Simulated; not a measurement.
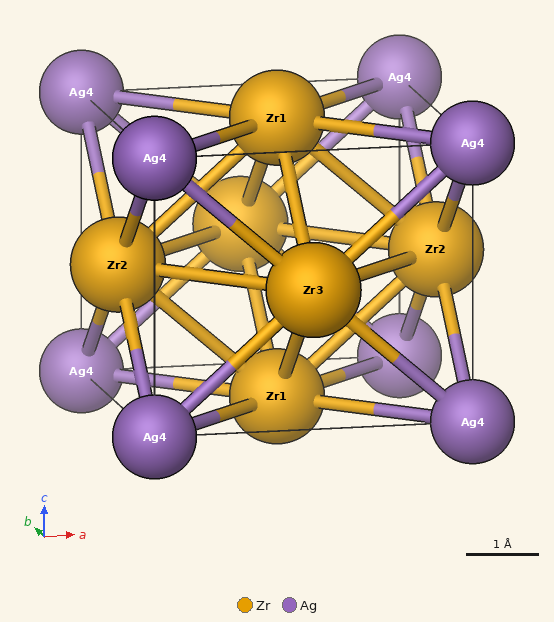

Figure 1. The input geometry (ball-and-stick view of the cell of the calculation, seen slightly off an axis; atoms are numbered from 1 in the order of the input). An atom can appear more than once, as a periodic image. Near neighbours in the periodic cell (some may lie outside the picture): Zr has 4 Ag at 3.03 to 3.23 Å and 8 Zr at 3.03 to 3.23 Å; Ag has 12 Zr at 3.03 to 3.23 Å.

# Single-point calculation of Zr3Ag

The run: single-point calculation of Zr3Ag (P4/mmm, 4 atoms in the cell). Method and program: DFT, r2SCAN, plane waves, PAW, no spin polarisation.

The structure derives from an entry of the Crystallography Open Database. Figures and captions count atoms from 1; the log counts them from 0 in places.

### Input
```yaml
crystal:
  lattice:
    - [4.5659991389, 0.0, 0.0]
    - [0.0, 4.5659991389, 0.0]
    - [0.0, 0.0, 3.9859992483]
  atoms:
    - { symbol: Zr, position: [0.5, 0.5, 0.0] }
    - { symbol: Zr, position: [0.0, 0.5, 0.5] }
    - { symbol: Zr, position: [0.5, 0.0, 0.5] }
    - { symbol: Ag, position: [0.0, 0.0, 0.0] }
basis:
  ecutwfc: 500
  ecutrho_ratio: 4
kpoints:
  mp_grid: { grid: [8, 8, 8] }
hamiltonian:
  xc: r2scan
scf:
  occupations: { method: gaussian, width: 0.05 }
output:
  forces: true
  stress: true
accuracy: high
```

Hardware: 4 threads of Intel Xeon (Granite Rapids), 32 GiB of memory available, shared host.

Launched with:
```bash
dft run input.yaml --threads 4 --pin off --max-ram 9216MiB --backend cpu --events-out ev --progress --plain --runs-dir out
```

### Log
```
Engine: dft, x86_64-unknown-linux-gnu
Pseudopotentials: kind: paw
Pseudopotential: Zr, paw, valence charge 12, recommended cutoff 500 eV (meta_gga), Zr.paw
Pseudopotential: Ag, paw, valence charge 19, recommended cutoff 500 eV (meta_gga), Ag.paw
Functional definition: r2SCAN
  parameter k0 = 0.174
  parameter k1 = 0.065
  parameter a1 = 4.9479
  exchange = r2scan_x(k0 = k0, k1 = k1, a1 = a1)
  correlation = r2scan_c
Crystal: 4 atoms, lattice volume = 83.102 Å³
Basis set: ecut = 500 eV, 2091 PW (Γ), exchange–correlation on 200×200×180 points (125 copies of the dense FFT grid, shifted against one another)
Bands: 32, of which v1, the nominal top of the filled ones, is band 28 counted from 1 (27 counted from 0)
Symmetry: 16 space group operations
Space group: P4/mmm (ITA 123), of the structure as read, at distance tolerance 4.4e-5 Å
k-points: 75 of 512
Non-local potential: Zr, projectors of the file, l = 0: 3, l = 1: 2, l = 2: 2, l = 3: 2
Non-local potential: Ag, projectors of the file, l = 0: 3, l = 1: 2, l = 2: 2, l = 3: 1
PAW form: soft (Blöchl's): semilocal exchange-correlation on the pseudo side does not see the compensation charge
PAW frozen core: Zr, regenerated for the run's functional (the file was generated under x = pbe(κ = 0.804, μ = 0.2195149727645171), c = pbe(β = 0.06672455060314922))
PAW frozen core: Ag, regenerated for the run's functional (the file was generated under x = pbe(κ = 0.804, μ = 0.2195149727645171), c = pbe(β = 0.06672455060314922))
PAW one-centre angular grid: Zr, 590 points (default); XC on 160 Gauss nodes
PAW one-centre angular grid: Ag, 590 points (default); XC on 160 Gauss nodes
Initial density: superposition of atomic densities (neutral atoms: chi_scale 0, normalization atom), corrected by the library's trained network
Initial wavefunctions: pseudopotential atomic-orbital guess
Functional: x = r2scan, c = r2scan; τ floored in thin density (d = 2e-4 eV/Å³)
SCF iter   1: F=—  HF=-20188.585713 eV  |F-HF|=—  |Δ(HF+E_count)|=         —  Δρ=9.75e-3  dr2=1.25e-1  dr2_τ=1.76e-2  ethr=1.77e-3  ⟨swp⟩=4.2  Hψ=7678  notcnv=0
preconditioner: auto → Kerker (q_TF=auto, 2.547 Å⁻¹)  [metal: Δε(μ)=0.008 eV  Ē_g=4.611 eV  σ=0.050 eV  W_gap=0.09  n_scr=26 (ndim 8)  ℏωp=19.5 eV  f_vac=0.000  D(μ)=6.59/eV (n_scr^D=80)]
SCF iter   2: F=—  HF=-20188.669759 eV  |F-HF|=—  |Δ(HF+E_count)|=   8.40e-2  Δρ=5.60e-3  dr2=3.03e-2  dr2_τ=1.39e-3  ethr=2.27e-4  ⟨swp⟩=2.2  Hψ=4370  notcnv=0  defer=20
SCF iter   3: F=—  HF=-20188.666335 eV  |F-HF|=—  |Δ(HF+E_count)|=   3.42e-3  Δρ=1.90e-3  dr2=4.64e-3  dr2_τ=3.04e-4  ethr=5.52e-5  ⟨swp⟩=2.9  Hψ=4593  notcnv=0  defer=20
SCF iter   4: F=—  HF=-20188.666413 eV  |F-HF|=—  |Δ(HF+E_count)|=   7.81e-5  Δρ=6.39e-4  dr2=2.77e-4  dr2_τ=2.24e-5  ethr=8.44e-6  ⟨swp⟩=2.0  Hψ=3244  notcnv=0  defer=20
SCF iter   5: F=—  HF=-20188.666493 eV  |F-HF|=—  |Δ(HF+E_count)|=   7.93e-5  Δρ=1.89e-4  dr2=3.85e-5  dr2_τ=3.41e-6  ethr=5.04e-7  ⟨swp⟩=2.1  Hψ=3419  notcnv=0  defer=20
SCF iter   6: F=—  HF=-20188.666506 eV  |F-HF|=—  |Δ(HF+E_count)|=   1.32e-5  Δρ=6.29e-5  dr2=5.26e-6  dr2_τ=4.29e-7  ethr=7.01e-8  ⟨swp⟩=2.0  Hψ=3904  notcnv=0  defer=20
SCF iter   7: F=—  HF=-20188.666507 eV  |F-HF|=—  |Δ(HF+E_count)|=   7.85e-7  Δρ=2.97e-5  dr2=9.17e-7  dr2_τ=5.14e-8  ethr=9.56e-9  ⟨swp⟩=2.0  Hψ=3250  notcnv=0  defer=20
iter 8 met the thresholds in force, and the SCF goes on for the forces or the stress (scf.convergence.dr2_threshold)
SCF iter   8: F=-20188.666507 eV  HF=-20188.666507 eV  |F-HF|=1.16e-8  |Δ(HF+E_count)|=   1.24e-7  Δρ=7.35e-6  dr2=5.61e-8  dr2_τ=2.31e-9  ethr=1.82e-10  ⟨swp⟩=3.0  Hψ=9434  notcnv=0
SCF iter   9: F=—  HF=-20188.666507 eV  |F-HF|=—  |Δ(HF+E_count)|=   1.27e-8  Δρ=1.59e-6  dr2=1.96e-9  dr2_τ=8.31e-11  ethr=1.02e-10  ⟨swp⟩=2.1  Hψ=3632  notcnv=0  defer=20
SCF iter  10: F=—  HF=-20188.666507 eV  |F-HF|=—  |Δ(HF+E_count)|=  9.64e-10  Δρ=2.95e-7  dr2=1.03e-10  dr2_τ=2.91e-12  ethr=3.57e-12  ⟨swp⟩=2.3  Hψ=3609  notcnv=0  defer=20
SCF iter  11: F=-20188.666507 eV  HF=-20188.666507 eV  |F-HF|=7.28e-12  |Δ(HF+E_count)|=  2.91e-11  Δρ=7.49e-8  dr2=4.39e-12  dr2_τ=2.16e-13  ethr=1.00e-12  ⟨swp⟩=4.0  Hψ=8325  notcnv=0
SCF 1 converged in 11 iterations: F = -20188.666507 eV  dr2 = 4.39e-12
  greatest PAW one-centre occupation: 1.000 electrons in one spin orbital (limit 2), on the Ag atom at site 3 (counted from 0), in its partial waves of l = 0
```

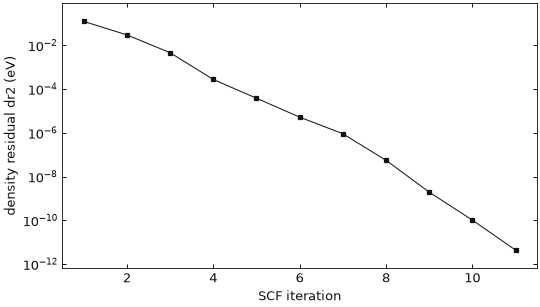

Figure 2. Convergence of the self-consistent field: density residual dr2 against the SCF iteration. The residual falls at every step.

```
SCF converged after 11 iterations
Free energy (F): -20188.666507 eV
Harris-Foulkes:  -20188.666507 eV  (|F-HF|=7.28e-12)
Internal energy: -20188.658531 eV  (E = F + TS)
E sigma→0 (E₀):  -20188.662519 eV
Entropy (-TS):   -0.007975 eV (-1.994 meV/atom)
Fermi energy:    15.256253 eV
--- Per-component energies (eV) ---
  E_band       = -565.020748
  E_kinetic    = 1525.921246
  E_local      = -4494.375792  (includes V_loc(G=0)·N_el)
  E_nonlocal   = 319.394639
  E_hartree    = 1795.670680
  E_xc         = -646.190653
  E_vxc        = -898.721877  (∫ρ·V_xc dr)
  E_paw        = -12832.694488  (= ΣΔE_a)
  E_vpaw       = -665.900400  (= ΣTr[D̂ρ^β])
  E_aug_tail   = 0.000082  (compensation charges beyond the density's cutoff)
  E_vtau       = 57.319903  (kinetic-family band-sum trace: ∫τ·v_τ [+ j·A + Jᵃ·Aᵃ] dr)
  E_ewald      = -5855.380710
  E_core_change = -1.003536  (= ΣΔE_core)
  E_smearing   = -0.007975  (= −TS)
  E_closure    = 0.000000  (closes the sum)
  Σ components = -20188.666507   (vs F -20188.666507, Δ=0.00e0)
--- Forces (eV/Å), atoms counted from 1 ---
  atom   1  Zr     0.00000000     0.00000000     0.00000000
  atom   2  Zr     0.00000000     0.00000000     0.00000000
  atom   3  Zr    -0.00000000    -0.00000000     0.00000000
  atom   4  Ag     0.00000000    -0.00000000     0.00000000
  max |Σ_I F_I| component: 5.76e-29 eV/Å
--- Stress (GPa, compression-positive) ---
        1.288021       0.000000       0.000000
        0.000000       1.288021       0.000000
        0.000000       0.000000       4.699758
  P = ⅓ Tr σ = 2.4253 GPa (24.253 kbar)
```

### Summary

- outcome: converged
- space group (tolerance 0.01 Å): P4/mmm (123)
- electrons treated: 55
- free energy: −20188.6665 eV
- Fermi energy: 15.256 eV
- pressure: 2.43 GPa
- largest force (length of the vector): under 0.001 eV/Å
- wall time: 4.7 s (CPU time 17 s)
- peak memory: 1 GiB

Settings chosen away from the usual ones: accuracy = "high".
